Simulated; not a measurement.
# Electron–phonon coupling along the phonon dispersion of Cu

Copper (Cu), cubic, space group Fm3̄m (No. 225), with a = 3.629 Å. Computed with PBE: phonons by linear response on 9 × 9 × 9 wavevectors and couplings interpolated to a 48 × 48 × 48 mesh, at the computed lattice constants. The area of each dot shows the half width of that phonon.

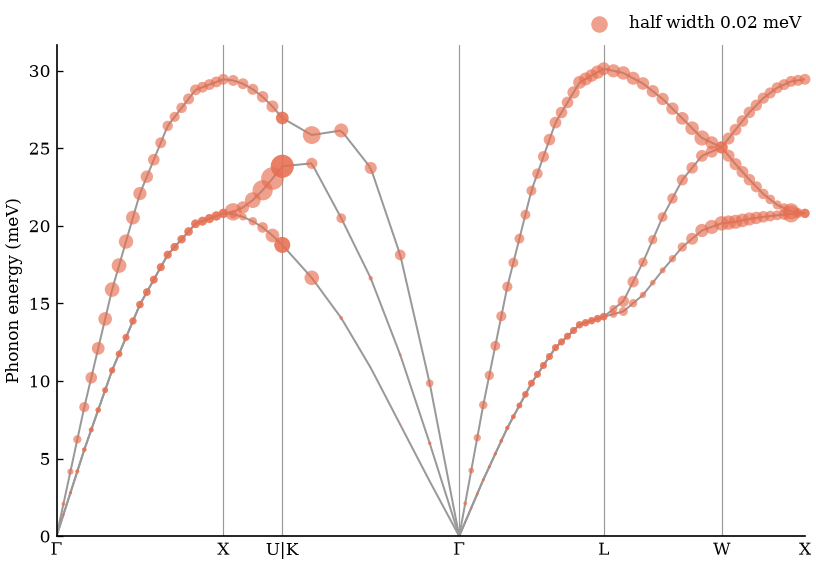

Phonons decay into electron–hole pairs, which gives them a width. The largest half width on these lines is 0.038 meV, for a phonon of 23.8 meV at K. Dots stand at the 84 wavevectors for which widths are at hand; bare stretches of the lines say nothing on damping. Summed over the whole zone the coupling constant is λ = 0.13.

Cost of the run (DFPT phonons and electron-phonon coupling, PBE, Cu, 1 atom, k-mesh 27×27×27, cutoff 420 eV, q-mesh 9×9×9, dense mesh 48×48×48): 5.2 min of wall time on 1 × NVIDIA GB200 (shared by up to 2 runs) with 16 threads of Arm Neoverse V2, shared host.
